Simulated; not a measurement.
**Run report: TiCo3, single-point calculation**

- system: TiCo3 (Pm-3m, 4 atoms in the cell)
- method: DFT PBE, scalar-relativistic, plane waves, PAW, spin-polarised

The structure derives from an entry of the Crystallography Open Database. Figures and captions count atoms from 1; the log counts them from 0 in places.

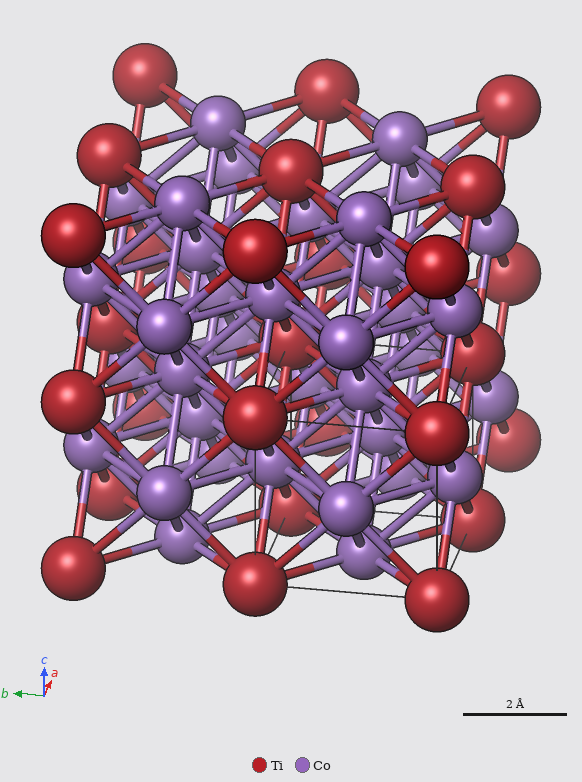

The structure (ball-and-stick view of the cell of the calculation, repeated 2 × 2 × 2, seen at an oblique angle). Near neighbours in the crystal (not all of them lie inside the picture): Ti has 12 Co at 2.56 Å; Co has 8 Co at 2.56 Å and 4 Ti at 2.56 Å.

### Input
```yaml
crystal:
  lattice:
    - [3.614, 0.0, 0.0]
    - [0.0, 3.614, 0.0]
    - [0.0, 0.0, 3.614]
  atoms:
    - { symbol: Ti, position: [0.0, 0.0, 0.0] }
    - { symbol: Co, position: [0.0, 0.5, 0.5], spin: 3.0 }
    - { symbol: Co, position: [0.5, 0.0, 0.5], spin: 3.0 }
    - { symbol: Co, position: [0.5, 0.5, 0.0], spin: 3.0 }
basis:
  ecutwfc: 420
kpoints:
  mp_grid: { grid: [6, 6, 6] }
hamiltonian:
  xc: pbe
scf:
  occupations: { method: gaussian, width: 0.1 }
output:
  forces: true
  stress: true
  eigenvalues: true
  populations: true
magnetization:
  spin_polarized: true
```

Run as:
```bash
dft run input.yaml --threads 1 --pin off --max-ram 2560MiB --backend cpu --events-out ev --progress --plain --runs-dir out
```

### The program's output
```
Engine: dft, x86_64-unknown-linux-gnu
Pseudopotentials: kind: paw
Pseudopotential: Ti, paw, valence charge 12, recommended cutoff 420 eV (normal), Ti.paw
Pseudopotential: Co, paw, valence charge 17, recommended cutoff 420 eV (normal), Co.paw
Functional definition: PBE
  parameter kappa = 0.804
  parameter beta = 0.06672455060314922
  exchange = pbe_x(kappa = kappa, mu = beta*pi^2/3)
  correlation = pbe_c(beta = beta)
Crystal: 4 atoms, lattice volume = 47.202 Å³
Basis set: ecut = 420 eV, 925 PW (Γ), exchange–correlation on 50×50×50 points (8 copies of the dense FFT grid, shifted against one another)
Bands: 44, of which v1, the nominal top of the filled ones, is band 32 counted from 1 (31 counted from 0)
Symmetry: 48 space group operations
Space group: Pm-3m (ITA 221), of the structure as read, at distance tolerance 3.6e-5 Å
Magnetic group: BNS 221.92 (UNI 1594), of the structure as read, at distance tolerance 3.6e-5 Å
k-points: 20 of 216
Non-local potential: Ti, projectors of the file, l = 0: 3, l = 1: 2, l = 2: 3, l = 3: 1
Non-local potential: Co, projectors of the file, l = 0: 3, l = 1: 2, l = 2: 3, l = 3: 1
PAW form: soft (Blöchl's): semilocal exchange-correlation on the pseudo side does not see the compensation charge
PAW one-centre angular grid: Ti, 590 points (default); XC on 64 Gauss nodes
PAW one-centre angular grid: Co, 590 points (default); XC on 64 Gauss nodes
Initial density: superposition of atomic densities (chi_scale 0.1, normalization cell)
Starting moments: Σ|m| = 9 μB on 3 of 4 sites
Initial wavefunctions: pseudopotential atomic-orbital guess
Functional: x = pbe(κ = 0.804, μ = 0.2195149727645171), c = pbe(β = 0.06672455060314922)
SCF iter   1: F=—  HF=-17880.114390 eV  |F-HF|=—  |Δ(HF+E_count)|=         —  Δρ=2.55e-1 (↑2.55e-1 ↓1.34e-1)  dr2=5.20e0  dr2_m=1.60e1  M=3.007 μB ∫|m|=4.058 μB  β_m=0.30  ethr=3.10e-3  ⟨swp⟩=5.9  Hψ=5645  notcnv=0  defer=18
Mixer restart at iter 1: flushing history
preconditioner: auto → Kerker (q_TF=auto, 2.863 Å⁻¹)  [metal: Δε(μ)=0.003 eV  Ē_g=12.184 eV  σ=0.100 eV  W_gap=0.02  n_scr=18 (ndim 8)  ℏωp=32.9 eV  f_vac=0.000  D(μ)=4.18/eV (n_scr^D=56)]
spin=Collinear: Kerker preconditioning applied to the charge; magnetization (m = ρ↑ − ρ↓) channel mixes plain (no charge-response kernel on spin).
SCF iter   2: F=—  HF=-17877.385490 eV  |F-HF|=—  |Δ(HF+E_count)|=    2.73e0  Δρ=1.38e-1 (↑1.38e-1 ↓1.35e-1)  dr2=7.89e-1  dr2_m=7.88e0  M=2.957 μB ∫|m|=4.025 μB  β_m=0.55  ethr=3.10e-3  ⟨swp⟩=2.0  Hψ=2914  notcnv=0  defer=165
SCF iter   3: F=—  HF=-17879.603340 eV  |F-HF|=—  |Δ(HF+E_count)|=    2.22e0  Δρ=7.08e-2 (↑7.08e-2 ↓2.08e-2)  dr2=1.01e0  dr2_m=6.91e-1  M=2.702 μB ∫|m|=3.986 μB  β_m=0.53  ethr=1.25e-3  ⟨swp⟩=3.1  Hψ=3750  notcnv=0  defer=165
SCF iter   4: F=—  HF=-17879.211135 eV  |F-HF|=—  |Δ(HF+E_count)|=   3.92e-1  Δρ=1.55e-2 (↑1.45e-2 ↓1.55e-2)  dr2=4.42e-1  dr2_m=1.11e-3  M=2.734 μB ∫|m|=3.974 μB  β_m=0.69  ethr=1.25e-3  ⟨swp⟩=2.4  Hψ=3048  notcnv=0  defer=168
SCF iter   5: F=—  HF=-17879.199278 eV  |F-HF|=—  |Δ(HF+E_count)|=   1.19e-2  Δρ=4.82e-3 (↑4.77e-3 ↓4.82e-3)  dr2=3.03e-2  dr2_m=8.09e-4  M=2.731 μB ∫|m|=4.022 μB  β_m=0.62  ethr=7.01e-4  ⟨swp⟩=2.0  Hψ=2157  notcnv=0  defer=168
SCF iter   6: F=—  HF=-17879.189689 eV  |F-HF|=—  |Δ(HF+E_count)|=         —  Δρ=2.97e-3 (↑2.97e-3 ↓2.88e-3)  dr2=5.32e-3  dr2_m=1.60e-4  M=2.727 μB ∫|m|=4.026 μB  β_m=0.62  ethr=4.82e-5  ⟨swp⟩=2.0  Hψ=3008  notcnv=0  defer=168
Mixer restart at iter 6: flushing history
SCF iter   7: F=—  HF=-17879.193130 eV  |F-HF|=—  |Δ(HF+E_count)|=   3.44e-3  Δρ=1.36e-3 (↑5.39e-4 ↓1.36e-3)  dr2=7.95e-4  dr2_m=1.29e-4  M=2.728 μB ∫|m|=4.041 μB  β_m=0.80  ethr=8.44e-6  ⟨swp⟩=2.0  Hψ=2624  notcnv=0  defer=168
SCF iter   8: F=—  HF=-17879.194385 eV  |F-HF|=—  |Δ(HF+E_count)|=   1.25e-3  Δρ=1.94e-3 (↑1.71e-3 ↓1.94e-3)  dr2=4.06e-3  dr2_m=1.27e-5  M=2.727 μB ∫|m|=4.050 μB  β_m=0.74  ethr=1.26e-6  ⟨swp⟩=2.0  Hψ=2964  notcnv=0  defer=168
SCF iter   9: F=—  HF=-17879.193632 eV  |F-HF|=—  |Δ(HF+E_count)|=   7.53e-4  Δρ=7.14e-4 (↑7.14e-4 ↓4.63e-4)  dr2=2.00e-4  dr2_m=1.17e-5  M=2.729 μB ∫|m|=4.057 μB  β_m=0.79  ethr=1.26e-6  ⟨swp⟩=2.0  Hψ=3038  notcnv=0  defer=168
SCF iter  10: F=—  HF=-17879.193836 eV  |F-HF|=—  |Δ(HF+E_count)|=   2.03e-4  Δρ=2.15e-4 (↑2.15e-4 ↓1.06e-4)  dr2=2.00e-5  dr2_m=1.68e-6  M=2.729 μB ∫|m|=4.054 μB  β_m=0.90  ethr=3.18e-7  ⟨swp⟩=2.0  Hψ=3024  notcnv=0  defer=168
SCF iter  11: F=—  HF=-17879.193853 eV  |F-HF|=—  |Δ(HF+E_count)|=   1.70e-5  Δρ=8.29e-5 (↑8.29e-5 ↓6.46e-5)  dr2=8.04e-6  dr2_m=8.88e-8  M=2.729 μB ∫|m|=4.054 μB  β_m=0.95  ethr=3.17e-8  ⟨swp⟩=2.0  Hψ=2320  notcnv=0  defer=168
SCF iter  12: F=—  HF=-17879.193853 eV  |F-HF|=—  |Δ(HF+E_count)|=   6.67e-8  Δρ=1.55e-5 (↑1.55e-5 ↓8.38e-6)  dr2=1.08e-7  dr2_m=1.08e-8  M=2.729 μB ∫|m|=4.054 μB  β_m=0.94  ethr=1.28e-8  ⟨swp⟩=2.2  Hψ=2387  notcnv=0  defer=168
SCF iter  13: F=—  HF=-17879.193853 eV  |F-HF|=—  |Δ(HF+E_count)|=   4.91e-9  Δρ=9.32e-6 (↑3.75e-6 ↓9.32e-6)  dr2=9.33e-8  dr2_m=3.65e-9  M=2.729 μB ∫|m|=4.054 μB  β_m=0.97  ethr=1.71e-10  ⟨swp⟩=2.0  Hψ=3007  notcnv=0  defer=168
SCF iter  14: F=—  HF=-17879.193853 eV  |F-HF|=—  |Δ(HF+E_count)|=   1.46e-8  Δρ=3.72e-6 (↑2.36e-6 ↓3.72e-6)  dr2=1.93e-8  dr2_m=2.27e-10  M=2.729 μB ∫|m|=4.054 μB  β_m=0.99  ethr=1.48e-10  ⟨swp⟩=1.5  Hψ=1817  notcnv=0  defer=168
SCF iter  15: F=-17879.193853 eV  HF=-17879.193853 eV  |F-HF|=8.29e-10  |Δ(HF+E_count)|=  2.36e-10  Δρ=8.11e-7 (↑7.53e-7 ↓8.11e-7)  dr2=9.78e-10  dr2_m=1.68e-12  M=2.729 μB ∫|m|=4.054 μB  ethr=3.07e-11  ⟨swp⟩=7.1  Hψ=5789  notcnv=0
SCF 1 converged in 15 iterations: F = -17879.193853 eV  dr2 = 9.78e-10
  greatest PAW one-centre occupation: 1.001 electrons in one spin orbital (limit 2), on the Co atom at site 1 (counted from 0), in its partial waves of l = 1
```

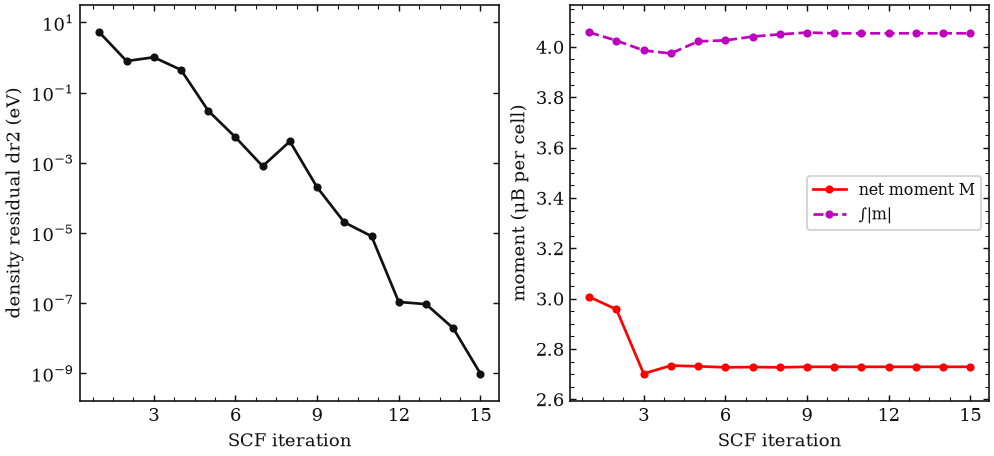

Convergence of the self-consistent field: density residual dr2 and magnetic moment against the SCF iteration. The residual comes down, with one marked jump up, by a factor of about 5, at step 8. The net moment goes from 3.0 to 2.7 μB per cell.

```
SCF converged after 15 iterations
Magnetization: 2.7288 μB (32.8644 up, 30.1356 down)
Absolute magnetization: 4.0544 μB (∫|ρ↑−ρ↓|, with the PAW one-centre terms)
Spin contamination: 0.1696 ħ² per cell (⟨S²⟩ above its minimum at these occupations)
Per-site moments (μB) at R_I (Å): [(-0.39418202259734975, 1.0541371117233753), (1.1245178234981088, 1.0541371117233753), (1.1245178234981081, 1.0541371117233753), (1.1245178234981097, 1.0541371117233753)]
Free energy (F): -17879.193853 eV
Harris-Foulkes:  -17879.193853 eV  (|F-HF|=8.29e-10)
Internal energy: -17879.173211 eV  (E = F + TS)
E sigma→0 (E₀):  -17879.183532 eV
Entropy (-TS):   -0.020642 eV (-5.161 meV/atom)
Fermi energy:    17.703441 eV
--- Per-component energies (eV) ---
  E_band       = -876.422326
  E_kinetic    = 1640.145438
  E_local      = -9633.477670  (includes V_loc(G=0)·N_el)
  E_nonlocal   = 1367.390695
  E_hartree    = 4064.204911
  E_xc         = -576.636495
  E_vxc        = -740.391642  (∫ρ·V_xc dr)
  E_paw        = -5593.386944  (= ΣΔE_a)
  E_vpaw       = -1638.502259  (= ΣTr[D̂ρ^β])
  E_aug_tail   = 0.000378  (compensation charges beyond the density's cutoff)
  E_ewald      = -9147.413523
  E_smearing   = -0.020642  (= −TS)
  E_closure    = 0.000000  (closes the sum)
  Σ components = -17879.193853   (vs F -17879.193853, Δ=0.00e0)
--- Forces (eV/Å), atoms counted from 1 ---
  atom   1  Ti    -0.00000000     0.00000000    -0.00000000
  atom   2  Co     0.00000000     0.00000000    -0.00000000
  atom   3  Co     0.00000000    -0.00000000     0.00000000
  atom   4  Co     0.00000000    -0.00000000     0.00000000
  max |Σ_I F_I| component: 2.48e-28 eV/Å
--- Stress (GPa, compression-positive) ---
       -1.423208       0.000000       0.000000
        0.000000      -1.423208       0.000000
        0.000000       0.000000      -1.423208
  P = ⅓ Tr σ = -1.4232 GPa (-14.232 kbar)
--- Band table (eV; the first three rows and the last of 40) ---
  k-point 0 ↑: bands = ["-77.7602", "-77.7216", "-77.7216", "-41.1397", "-41.1397", "-41.1397", "-40.9429", "-40.9429", "-40.9429", "-40.9295", "-40.9295", "-40.9295", "-38.6857", "-14.9507", "-14.9507", "-14.9507", "9.6421", "13.1584", "13.1584", "13.3693", "13.9251", "13.9251", "13.9251", "15.9681", "15.9681", "15.9681", "16.7621", "16.7621", "17.2747", "17.5989", "17.5989", "17.5989", "19.8068", "19.8068", "20.7148", "20.7148", "20.7148", "20.9572", "20.9572", "20.9572", "28.5201", "28.5810", "28.5810", "30.9618"]
  k-point 1 ↑: bands = ["-77.7578", "-77.7239", "-77.7216", "-41.1354", "-41.1354", "-41.1323", "-40.9448", "-40.9448", "-40.9433", "-40.9400", "-40.9319", "-40.9319", "-38.6825", "-14.9653", "-14.9513", "-14.9513", "10.0027", "13.2697", "13.3749", "13.5135", "14.0393", "14.0681", "14.0681", "15.8379", "16.0520", "16.0520", "16.6302", "16.7778", "17.1266", "17.1266", "17.1452", "17.5992", "18.7506", "19.6695", "19.8034", "19.8034", "20.4891", "20.9330", "22.3680", "22.3680", "28.4231", "28.4440", "30.1976", "30.4439"]
  k-point 2 ↑: bands = ["-77.7519", "-77.7297", "-77.7216", "-41.1260", "-41.1260", "-41.1144", "-40.9640", "-40.9513", "-40.9513", "-40.9442", "-40.9346", "-40.9346", "-38.6761", "-14.9944", "-14.9525", "-14.9525", "11.0120", "13.2720", "13.8946", "13.9096", "14.3413", "14.4919", "14.4919", "15.5029", "16.0091", "16.0091", "16.2935", "16.4482", "16.4482", "16.6856", "16.8897", "16.9005", "17.5998", "19.0650", "19.0650", "19.3891", "20.2327", "20.8864", "24.3227", "24.3227", "28.0841", "28.1113", "28.8225", "28.8225"]
  k-point 19 ↓: bands = ["-76.3807", "-76.3807", "-76.3807", "-39.7958", "-39.7770", "-39.7770", "-39.7770", "-39.6268", "-39.6268", "-39.6268", "-39.5765", "-39.5765", "-39.0572", "-15.3700", "-15.3700", "-15.3700", "13.5382", "13.5382", "13.5382", "14.3107", "16.5983", "16.5983", "16.5983", "16.8668", "16.8668", "16.8668", "16.9312", "16.9312", "17.4632", "18.1579", "18.1579", "18.1579", "18.6792", "18.6792", "18.6792", "19.9395", "19.9395", "19.9395", "20.5427", "20.5427", "25.6525", "25.6525", "25.6525", "26.8160"]
--- Löwdin populations: 4 sites ---
  site symbol       q [e]    m [muB]
     0     Ti     11.8811    -0.5297
     1     Co     16.7865     1.1305
     2     Co     16.7865     1.1305
     3     Co     16.7865     1.1305
  spilling = 0.012055 (of n_electrons = 63.000000)
```

### File populations.tsv
```
# site	symbol	l	j	q_up	q_dn
# orbitals = lowdin
# n_electrons = 63.000000
# spilling = 0.012055
0	Ti	0_3S	-	0.964871	0.963795
0	Ti	0_4S	-	0.487713	0.486616
0	Ti	1_3P	-	2.995731	2.996200
0	Ti	2_3D	-	1.227404	1.758780
1	Co	0_3S	-	0.991464	0.991869
1	Co	0_4S	-	0.444116	0.461885
1	Co	1_3P	-	2.997684	2.997835
1	Co	2_3D	-	4.525202	3.376411
2	Co	0_3S	-	0.991464	0.991869
2	Co	0_4S	-	0.444116	0.461885
2	Co	1_3P	-	2.997684	2.997835
2	Co	2_3D	-	4.525202	3.376411
3	Co	0_3S	-	0.991464	0.991869
3	Co	0_4S	-	0.444116	0.461885
3	Co	1_3P	-	2.997684	2.997835
3	Co	2_3D	-	4.525202	3.376411
```

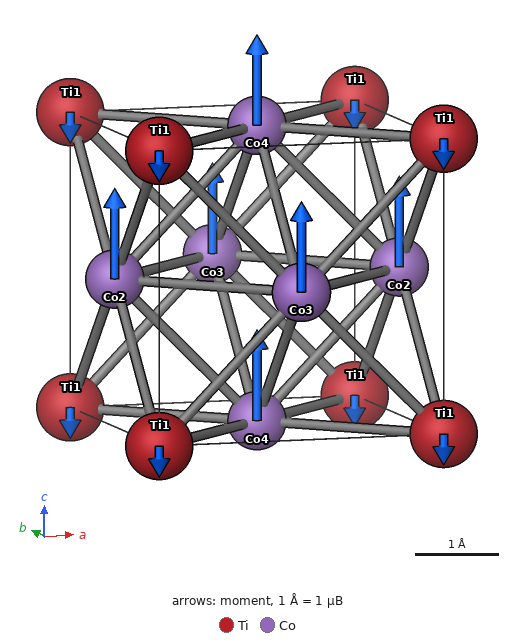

Magnetic moments of the sites as blue arrows (ball-and-stick view of the cell of the calculation, seen slightly off an axis; atoms are numbered from 1 in the order of the input); small moments hardly show. The run is collinear, so the axis drawn is arbitrary. Site moments: all 3 Co atoms (1.12 μB); Ti1 (−0.39 μB). They are counted near the atoms and needn't add up to the moment of the cell.

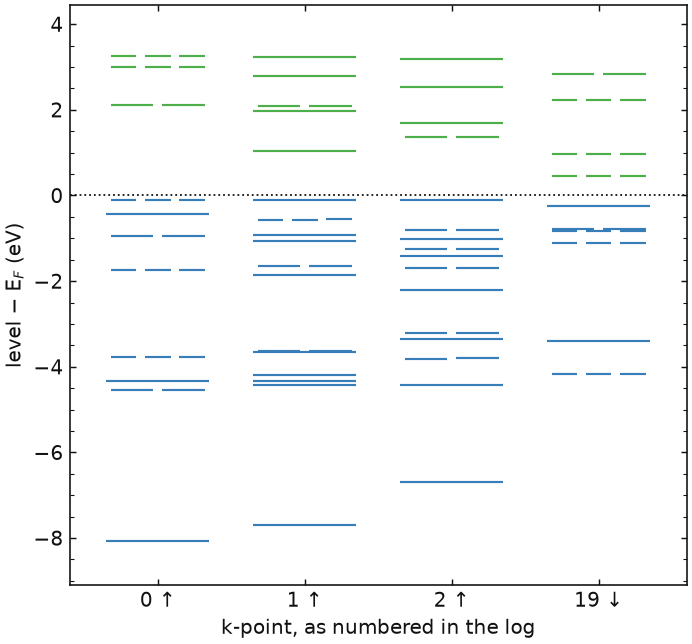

Kohn–Sham levels near the Fermi level (dotted) at the few k-points that the log prints; levels within 0.02 eV of each other stand side by side. The system is metallic on the full mesh.

### Results in brief

| quantity | value |
| --- | --- |
| outcome | converged |
| space group (tolerance 0.01 Å) | Pm-3m (221) |
| electrons treated | 63 |
| free energy | −17879.1939 eV |
| Fermi energy | 17.703 eV |
| gap on the k-point mesh | none (metallic) |
| net moment of the cell | 2.73 μB |
| integrated absolute moment | 4.05 μB |
| pressure | −1.42 GPa |
| largest force (length of the vector) | under 0.001 eV/Å |
| hardware | 1 thread of Intel Xeon @ 2.50GHz (Skylake/Cascade Lake), 189 GiB of memory available, shared host |
| wall time | 22 s |
| peak memory | 0.46 GiB |
